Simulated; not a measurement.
**Tc of YbAs (Fm-3m) from its phonons**

What Tc do the phonons of YbAs (Fm-3m) give, and how does it depend on μ*? The cell shown first is a relaxed one, from steps not shown here.

Calculated with an electronic-structure code; DFT PBEsol, scalar-relativistic, plane waves, PAW, in the first sound run; inputs show where later runs differ.

## 1. The cell after earlier relaxation steps

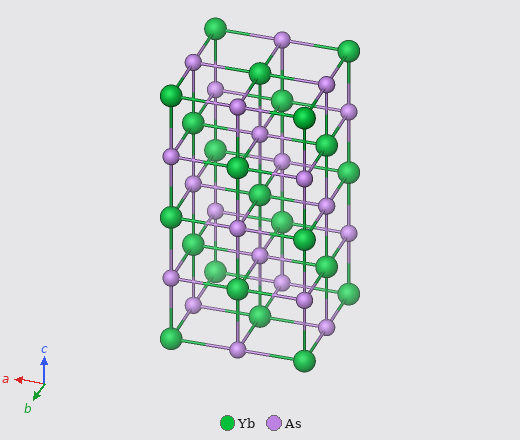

The starting structure, seen from a free direction (ytterbium green, arsenic purple). 1×1×2 cells are drawn. This picture shows the conventional cell, with its axes. Some periodic images of atoms are drawn too.

## 2. Resistivity: PBEsol at its own relaxed cell

The run that gives the couplings also evaluates McMillan's and Allen and Dynes's formulas and, where asked, the Eliashberg equations, over a range of μ*.

The input, input.yaml:

```yaml
crystal:
  lattice:
    - [0.0, 2.8437331651, 2.8437331651]
    - [2.8437331651, 0.0, 2.8437331651]
    - [2.8437331651, 2.8437331651, 0.0]
  atoms:
    - { symbol: Yb, position: [0.0, 0.0, 0.0] }
    - { symbol: As, position: [0.5, 0.5, 0.5] }
kpoints:
  mp_grid: { grid: [6, 6, 6] }
hamiltonian:
  xc: pbesol
scf:
  occupations: { method: methfessel_paxton, width: 0.2 }
output:
  eigenvalues: true
phonons:
  method: dfpt
  qmesh: [2, 2, 2]
  temperatures: { t_max: 1000, t_step: 50 }
  qpath:
    path:
      - [[0.0, 0.0, 0.0], [0.5, 0.0, 0.5], [0.625, 0.25, 0.625]]
      - [[0.375, 0.375, 0.75], [0.0, 0.0, 0.0], [0.5, 0.5, 0.5], [0.5, 0.25, 0.75], [0.5, 0.0, 0.5]]
    npoints: 10
  electrical_resistivity:
    mesh: [12, 12, 12]
    temperatures: [20.0, 50.0, 80.0, 100.0, 150.0, 200.0, 273.0, 300.0, 400.0, 500.0, 600.0, 800.0]
  superconductivity: { mesh: [12, 12, 12], eliashberg_equations: false }
```

Started as:

```sh
> dft run input.yaml --threads 4 --pin off --max-ram 10240MiB --backend cpu --events-out ev --progress --plain --runs-dir out
```

Numbers of over 12 decimals in the logs are rounded to 6 here.

The log of the run:

```text
Engine: dft, aarch64-unknown-linux-gnu
Pseudopotentials: kind: paw
Pseudopotential: Yb, paw, valence charge 24, recommended cutoff 420 eV (normal), Yb.paw
Pseudopotential: As, paw, valence charge 15, recommended cutoff 420 eV (normal), As.paw
Functional definition: PBEsol
  exchange = pbesol_x
  correlation = pbesol_c
Crystal: 2 atoms, lattice volume = 45.994 Å³
Basis set: ecut = 420 eV, 893 PW (Γ), exchange–correlation on 54×54×54 points (8 copies of the dense FFT grid, shifted against one another)
Bands: 24, of which v1, the nominal top of the filled ones, is band 20 counted from 1 (19 counted from 0)
Symmetry: 48 space group operations
k-points: 16 of 216
Non-local potential: Yb, projectors of the file, l = 0: 3, l = 1: 2, l = 2: 2, l = 3: 3
Non-local potential: As, projectors of the file, l = 0: 2, l = 1: 2, l = 2: 3, l = 3: 1
PAW form: soft (Blöchl's): semilocal exchange-correlation on the pseudo side does not see the compensation charge
PAW frozen core: Yb, regenerated for the run's functional, and the local potential with it (the file was generated under x = pbe(κ = 0.804, μ = 0.219515), c = pbe(β = 0.066725))
PAW frozen core: As, regenerated for the run's functional, and the local potential with it (the file was generated under x = pbe(κ = 0.804, μ = 0.219515), c = pbe(β = 0.066725))
PAW one-centre angular grid: Yb, 590 points (default); XC on 64 Gauss nodes
PAW one-centre angular grid: As, 590 points (default); XC on 64 Gauss nodes
Initial density: superposition of atomic densities (chi_scale 0.1, normalization cell)
Initial wavefunctions: pseudopotential atomic-orbital guess
Functional: x = pbesol(κ = 0.804, μ = 0.123457), c = pbesol(β = 0.046)
SCF iter   1: F=—  HF=-18492.756500 eV  |F-HF|=—  |Δ(HF+E_count)|=         —  Δρ=1.34e-1  dr2=8.23e0  ethr=3.10e-3  ⟨swp⟩=4.8  Hψ=1508  notcnv=0
preconditioner: auto → Kerker (q_TF=auto, 2.654 Å⁻¹)  [metal: Δε(μ)=0.013 eV  Ē_g=10.362 eV  σ=0.200 eV  W_gap=0.06  n_scr=14 (ndim 8)  ℏωp=28.5 eV  f_vac=0.000  D(μ)=19.88/eV (n_scr^D=536)]
SCF iter   2: F=—  HF=-18492.034697 eV  |F-HF|=—  |Δ(HF+E_count)|=   7.22e-1  S|Δr|=    0.00e0  Δρ=5.39e-2  dr2=1.57e0  ethr=3.10e-3  ⟨swp⟩=2.8  Hψ=712  notcnv=0
SCF iter   3: F=—  HF=-18491.862186 eV  |F-HF|=—  |Δ(HF+E_count)|=   1.73e-1  S|Δr|=    0.00e0  Δρ=7.16e-3  dr2=2.24e-2  ethr=3.10e-3  ⟨swp⟩=2.0  Hψ=585  notcnv=0
SCF iter   4: F=—  HF=-18491.862437 eV  |F-HF|=—  |Δ(HF+E_count)|=   2.51e-4  S|Δr|=    0.00e0  Δρ=4.06e-3  dr2=1.14e-2  ethr=5.74e-5  ⟨swp⟩=2.0  Hψ=699  notcnv=0
SCF iter   5: F=—  HF=-18491.866029 eV  |F-HF|=—  |Δ(HF+E_count)|=   3.59e-3  S|Δr|=    0.00e0  Δρ=3.04e-3  dr2=2.86e-3  ethr=2.93e-5  ⟨swp⟩=2.7  Hψ=694  notcnv=0
SCF iter   6: F=—  HF=-18491.864837 eV  |F-HF|=—  |Δ(HF+E_count)|=   1.19e-3  S|Δr|=    0.00e0  Δρ=4.03e-3  dr2=7.20e-3  ethr=7.33e-6  ⟨swp⟩=2.3  Hψ=687  notcnv=0
SCF iter   7: F=—  HF=-18491.863956 eV  |F-HF|=—  |Δ(HF+E_count)|=   8.80e-4  S|Δr|=    0.00e0  Δρ=4.38e-4  dr2=8.40e-5  ethr=7.33e-6  ⟨swp⟩=2.0  Hψ=487  notcnv=0
SCF iter   8: F=—  HF=-18491.863974 eV  |F-HF|=—  |Δ(HF+E_count)|=   1.80e-5  S|Δr|=    0.00e0  Δρ=9.47e-4  dr2=4.22e-4  ethr=2.15e-7  ⟨swp⟩=2.4  Hψ=624  notcnv=0
SCF iter   9: F=—  HF=-18491.863941 eV  |F-HF|=—  |Δ(HF+E_count)|=   3.28e-5  S|Δr|=    0.00e0  Δρ=5.40e-5  dr2=1.58e-6  ethr=2.15e-7  ⟨swp⟩=2.1  Hψ=506  notcnv=0
SCF iter  10: F=—  HF=-18491.863942 eV  |F-HF|=—  |Δ(HF+E_count)|=   3.72e-7  S|Δr|=    0.00e0  Δρ=2.27e-5  dr2=2.48e-7  ethr=4.05e-9  ⟨swp⟩=2.0  Hψ=615  notcnv=0
[...]
SCF 1 converged in 13 iterations: F = -18491.863942 eV  dr2 = 4.13e-12
  greatest PAW one-centre occupation: 0.999 electrons in one spin orbital (limit 2), on the As atom at site 1 (counted from 0), in its partial waves of l = 2
phonons: the bands overlap, so this run is a metal and interpolates without the dipole-dipole term. If the crystal is really an insulator or semiconductor, its LO-TO splitting is missing
NSCF: frozen V_eff on 16 k-points
NSCF: frozen V_eff on 30 k-points
DFPT response loops at q = (0, 0, 0) (fractional): preconditioner auto → Kerker (q_TF=auto, 2.654 Å⁻¹) (partly filled bands, converged f_vac=0.000); β = 1.00, the filter's whole step (`scf.mixing.beta` (0.50) is not read by the response loops under this deck's `scf.mixing.preconditioner`; to damp them name `kerker` or `kerker_dos`, under which they read `scf.mixing.beta`, and type it under 1.00, their step now; both keys bind the ground state too); Broyden in place of MSR1
NSCF: frozen V_eff on 136 k-points
DFPT response loops at q = (0, 0, -0.5) (fractional): mixed as the last ones told, above
NSCF: frozen V_eff on 92 k-points
DFPT response loops at q = (0, -0.5, -0.5) (fractional): mixed as the last ones told, above
[...]
SCF iter   4: F=—  HF=-18491.862437 eV  |F-HF|=—  |Δ(HF+E_count)|=   2.51e-4  S|Δr|=    0.00e0  Δρ=4.06e-3  dr2=1.14e-2  ethr=5.74e-5  ⟨swp⟩=2.0  Hψ=699  notcnv=0
SCF iter   5: F=—  HF=-18491.866029 eV  |F-HF|=—  |Δ(HF+E_count)|=   3.59e-3  S|Δr|=    0.00e0  Δρ=3.04e-3  dr2=2.86e-3  ethr=2.93e-5  ⟨swp⟩=2.7  Hψ=694  notcnv=0
SCF iter   6: F=—  HF=-18491.864837 eV  |F-HF|=—  |Δ(HF+E_count)|=   1.19e-3  S|Δr|=    0.00e0  Δρ=4.03e-3  dr2=7.20e-3  ethr=7.33e-6  ⟨swp⟩=2.3  Hψ=687  notcnv=0
SCF iter   7: F=—  HF=-18491.863956 eV  |F-HF|=—  |Δ(HF+E_count)|=   8.80e-4  S|Δr|=    0.00e0  Δρ=4.38e-4  dr2=8.40e-5  ethr=7.33e-6  ⟨swp⟩=2.0  Hψ=487  notcnv=0
SCF iter   8: F=—  HF=-18491.863974 eV  |F-HF|=—  |Δ(HF+E_count)|=   1.80e-5  S|Δr|=    0.00e0  Δρ=9.47e-4  dr2=4.22e-4  ethr=2.15e-7  ⟨swp⟩=2.4  Hψ=624  notcnv=0
SCF iter   9: F=—  HF=-18491.863941 eV  |F-HF|=—  |Δ(HF+E_count)|=   3.28e-5  S|Δr|=    0.00e0  Δρ=5.40e-5  dr2=1.58e-6  ethr=2.15e-7  ⟨swp⟩=2.1  Hψ=506  notcnv=0
SCF iter  10: F=—  HF=-18491.863942 eV  |F-HF|=—  |Δ(HF+E_count)|=   3.72e-7  S|Δr|=    0.00e0  Δρ=2.27e-5  dr2=2.48e-7  ethr=4.05e-9  ⟨swp⟩=2.0  Hψ=615  notcnv=0
SCF iter  11: F=—  HF=-18491.863942 eV  |F-HF|=—  |Δ(HF+E_count)|=   1.35e-8  S|Δr|=    0.00e0  Δρ=3.80e-6  dr2=6.41e-9  ethr=6.36e-10  ⟨swp⟩=2.6  Hψ=675  notcnv=0
SCF iter  12: F=—  HF=-18491.863942 eV  |F-HF|=—  |Δ(HF+E_count)|=   1.18e-9  S|Δr|=    0.00e0  Δρ=5.26e-7  dr2=1.25e-10  ethr=1.64e-11  ⟨swp⟩=2.4  Hψ=711  notcnv=0
SCF iter  13: F=-18491.863942 eV  HF=-18491.863942 eV  |F-HF|=3.64e-12  |Δ(HF+E_count)|=  2.55e-11  S|Δr|=    0.00e0  Δρ=1.16e-7  dr2=4.13e-12  ethr=1.00e-12  ⟨swp⟩=3.1  Hψ=1550  notcnv=0
SCF 2 converged in 13 iterations: F = -18491.863942 eV  dr2 = 4.13e-12
NSCF: frozen V_eff on 16 k-points
NSCF: frozen V_eff on 29 k-points
[...]
SCF converged after 13 iterations
[...]
100.00      2.7875e0              no      2.7875e0      2.7875e0      2.7875e0        3.2060e0          2.7994e0
    150.00      4.9726e0              no      4.9726e0      4.9726e0      4.9726e0        5.5845e0          4.9690e0
    200.00      7.0534e0              no      7.0534e0      7.0534e0      7.0534e0        7.8845e0          7.0405e0
    273.00      1.0010e1              no      1.0010e1      1.0010e1      1.0010e1        1.1181e1          9.9858e0
    300.00      1.1095e1              no      1.1095e1      1.1095e1      1.1095e1        1.2395e1          1.1067e1
    400.00      1.5133e1              no      1.5133e1      1.5133e1      1.5133e1        1.6925e1          1.5084e1
    500.00      1.9248e1              no      1.9248e1      1.9248e1      1.9248e1        2.1546e1          1.9169e1
    600.00      2.3486e1              no      2.3486e1      2.3486e1      2.3486e1        2.6300e1          2.3363e1
    800.00      3.2452e1              no      3.2452e1      3.2452e1      3.2452e1        3.6327e1          3.2193e1
  mean free path at 20 K (of a tensor a third of its trace): 3332 nm by what each carries, 2732 by the Fermi surface alone
  Hall coefficient in a weak field at 20 K (a third of the trace): 2.621e-10 m³/C (as a tensor it moves by 13.8 % between the two finest meshes); by each state's relaxation time: 2.744e-10 m³/C; by a constant relaxation time: 2.177e-10 m³/C
  mean free path at 50 K (of a tensor a third of its trace): 169 nm by what each carries, 139 by the Fermi surface alone
  Hall coefficient in a weak field at 50 K (a third of the trace): 2.823e-10 m³/C (as a tensor it moves by 4.1 % between the two finest meshes); by each state's relaxation time: 2.766e-10 m³/C; by a constant relaxation time: 2.175e-10 m³/C
  mean free path at 80 K (of a tensor a third of its trace): 55.0 nm by what each carries, 48.1 by the Fermi surface alone
  Hall coefficient in a weak field at 80 K (a third of the trace): 2.635e-10 m³/C (as a tensor it moves by 0.3 % between the two finest meshes); by each state's relaxation time: 2.556e-10 m³/C; by a constant relaxation time: 2.178e-10 m³/C
  mean free path at 100 K (of a tensor a third of its trace): 36.3 nm by what each carries, 32.6 by the Fermi surface alone
  Hall coefficient in a weak field at 100 K (a third of the trace): 2.551e-10 m³/C (as a tensor it moves by 0.9 % between the two finest meshes); by each state's relaxation time: 2.470e-10 m³/C; by a constant relaxation time: 2.183e-10 m³/C
  mean free path at 150 K (of a tensor a third of its trace): 19.9 nm by what each carries, 18.3 by the Fermi surface alone
  Hall coefficient in a weak field at 150 K (a third of the trace): 2.467e-10 m³/C (as a tensor it moves by 2.1 % between the two finest meshes); by each state's relaxation time: 2.385e-10 m³/C; by a constant relaxation time: 2.199e-10 m³/C
  mean free path at 200 K (of a tensor a third of its trace): 14.0 nm by what each carries, 12.9 by the Fermi surface alone
  Hall coefficient in a weak field at 200 K (a third of the trace): 2.453e-10 m³/C (as a tensor it moves by 2.3 % between the two finest meshes); by each state's relaxation time: 2.372e-10 m³/C; by a constant relaxation time: 2.222e-10 m³/C
  mean free path at 273 K (of a tensor a third of its trace): 9.86 nm by what each carries, 9.07 by the Fermi surface alone
  Hall coefficient in a weak field at 273 K (a third of the trace): 2.473e-10 m³/C (as a tensor it moves by 1.9 % between the two finest meshes); by each state's relaxation time: 2.393e-10 m³/C; by a constant relaxation time: 2.268e-10 m³/C
  mean free path at 300 K (of a tensor a third of its trace): 8.92 nm by what each carries, 8.18 by the Fermi surface alone
  Hall coefficient in a weak field at 300 K (a third of the trace): 2.488e-10 m³/C (as a tensor it moves by 1.8 % between the two finest meshes); by each state's relaxation time: 2.408e-10 m³/C; by a constant relaxation time: 2.289e-10 m³/C
  mean free path at 400 K (of a tensor a third of its trace): 6.64 nm by what each carries, 6.00 by the Fermi surface alone
  Hall coefficient in a weak field at 400 K (a third of the trace): 2.572e-10 m³/C (as a tensor it moves by 1.2 % between the two finest meshes); by each state's relaxation time: 2.494e-10 m³/C; by a constant relaxation time: 2.389e-10 m³/C
  mean free path at 500 K (of a tensor a third of its trace): 5.36 nm by what each carries, 4.72 by the Fermi surface alone
  Hall coefficient in a weak field at 500 K (a third of the trace): 2.703e-10 m³/C (as a tensor it moves by 1.0 % between the two finest meshes); by each state's relaxation time: 2.627e-10 m³/C; by a constant relaxation time: 2.527e-10 m³/C
  mean free path at 600 K (of a tensor a third of its trace): 4.54 nm by what each carries, 3.87 by the Fermi surface alone
  Hall coefficient in a weak field at 600 K (a third of the trace): 2.879e-10 m³/C (as a tensor it moves by 1.2 % between the two finest meshes); by each state's relaxation time: 2.806e-10 m³/C; by a constant relaxation time: 2.698e-10 m³/C
  mean free path at 800 K (of a tensor a third of its trace): 3.59 nm by what each carries, 2.80 by the Fermi surface alone
  Hall coefficient in a weak field at 800 K (a third of the trace): 3.364e-10 m³/C (as a tensor it moves by 2.4 % between the two finest meshes); by each state's relaxation time: 3.298e-10 m³/C; by a constant relaxation time: 3.120e-10 m³/C
  the resistivity times a path that all electrons share, by the Fermi surface of the deck's mesh alone (a third of the trace): 9.081e-16 Ω·m²
  not converged in the mesh (λ; λ_tr; the resistivity at 20 K by 11.94 %; the resistivity at 50 K by 15.55 %; the resistivity at 80 K by 17.65 %; the resistivity at 100 K by 18.20 %; the resistivity at 150 K by 18.83 %; the resistivity at 200 K by 19.17 %; the resistivity at 273 K by 19.47 %; the resistivity at 300 K by 19.53 %; the resistivity at 400 K by 19.67 %; the resistivity at 500 K by 19.76 %; the resistivity [...]
  vibrations of 8 cells: unjudged by the run; compare a larger repeat
  the changes of the potential over all sites missed a rigid shift's by 0.00 % (the site terms' by 0.04 %)
--- Superconductivity: potentials and phonons of a 2×2×2 supercell ---
  pairing by harmonic phonons, in the closed forms alone; spin fluctuations are left out, and so is spin–orbit coupling
           mesh         λ    ħω_log (meV)  μ* declared at (meV)
       12×12×12    0.1514          13.675               16.067
          6×6×6    0.1109          13.706               15.938
          3×3×3    0.0944          14.509               16.381
  λ by the species' shares of the modes' patterns: Yb 0.0700, As 0.0814
  transition temperature on the deck's mesh (K), isotropic and anisotropic, restricted to the Fermi surface (FSR) and over the full bandwidth (FBW), and the last with the density of states resolved in a narrower window:
        μ*   McMillan   Allen–Dynes      iso. FSR      iso. FBW    aniso. FSR    aniso. FBW  narrow window
      0.08      0.000         0.000             -             -             -             -              -
      0.10      0.000         0.000             -             -             -             -              -
      0.12      0.000         0.000             -             -             -             -              -
      0.13      0.000         0.000             -             -             -             -              -
      0.14          -             -             -             -             -             -              -
      0.16          -             -             -             -             -             -              -
      0.20          -             -             -             -             -             -              -
  not judged without the Eliashberg equations: between neighbouring meshes, the two finest first, λ moves by 26.70 % and 14.93 %
  vibrations of 8 cells: unjudged by the run; compare a larger repeat
  the changes of the potential over all sites missed a rigid shift's by 0.00 % (the site terms' by 0.04 %)
[key lines of the parts left out:]
Free energy (F): -18491.863942 eV
Fermi energy:    12.310280 eV
```

Wall time 92 s (4 threads of Arm Neoverse V2, shared host); peak memory 1.9 GiB.

Reading the cycles: dr2 is the Hartree energy of the density residual (eV), the measure of convergence; HF is the Harris–Foulkes estimate of the energy, which meets the free energy F at convergence.

This step gave:

- volume per atom: 23.00 Å³
- metallic on mesh: yes
- gap on the k-mesh: 0 eV
- zero point energy: 0.04559 eV/cell
- share of imaginary modes in the plain interpolation between solved wavevectors: 0
- highest frequency, solved or plainly interpolated: 179 cm⁻¹
- Debye temperature (second moment): 242 K
- resistivity at 300 K: 11.1 μΩ cm
- coupling constant λ: 0.1514
- density of states at the Fermi level: 1.673 states/eV a spin and cell
- log mean phonon energy ħω_log: 13.67 meV
- transport coupling constant λ_tr: 0.1788, 0.1788, 0.1788 (xx, yy, zz)
- Drude plasma energy: 4.118, 4.118, 4.118 eV (xx, yy, zz)
- resistivity times mean free path: 9.081, 9.081, 9.081 × 10⁻¹⁶ Ω m² (xx, yy, zz)
- second-moment phonon energy ħω₂: 16.07 meV
- coupling λ by branch: 0.0286, 0.0231, 0.0197, 0.0353, 0.0257, 0.019 (branches by rank of frequency)

An empty cell: under 1 mK by a formula, or no transition down to the floor of the Eliashberg search. Transition temperatures:

```
  μ*  McMillan Tc (K)  Allen–Dynes Tc (K)
0.08                -                   -
 0.1                -                   -
0.12                -                   -
0.13                -                   -
0.14                -                   -
0.16                -                   -
 0.2                -                   -
```

[end of part 1 of 2]

[Logs are printed without paths, hosts, clocks, repeated set-up lines and the standing remarks that a program may print on its own settings, such as how far it seeks lower states.]

[Hosts, paths, dates, database ids (printed as entryN), source tags and the programs' standing remarks are cut or masked in the printed files.]
